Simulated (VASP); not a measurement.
# The band structure of Cs₂SnI₆, by element

Cs₂SnI₆, cubic, space group Fm3̄m (No. 225), a = 11.628 Å. A TB-mBJ calculation with spin–orbit coupling by VASP (3 × 3 × 3 k-points). The size of the dots shows how much of each state lies on each element, as shares of the weight projected on atoms.

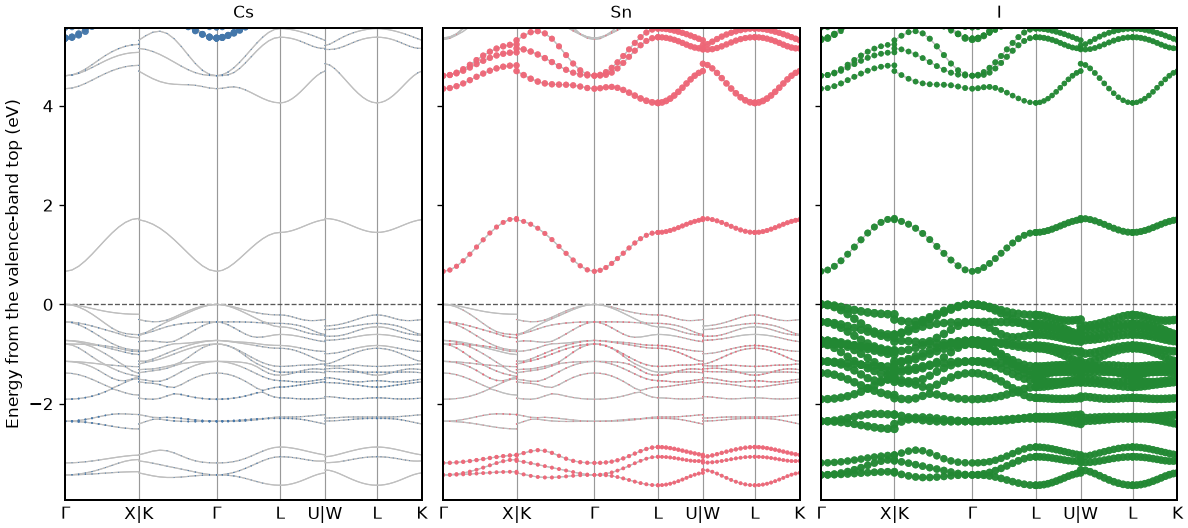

At the valence-band top, at Γ, nearly all of the weight lies on I. At the conduction-band bottom, at Γ, 63 % of the weight lies on I and 37 % on Sn. Both band edges lie at Γ on this path. The gap is 0.67 eV and direct on this path, to within 0.01 eV.

Cost of the run (VASP, SCF and bands, TB-mBJ, spin-orbit, Cs2SnI6, 9 atoms, k-mesh 3×3×3, cutoff 400 eV): 7.8 min of wall time on 8 MPI ranks of Intel Xeon 6975P-C (Granite Rapids), shared host.
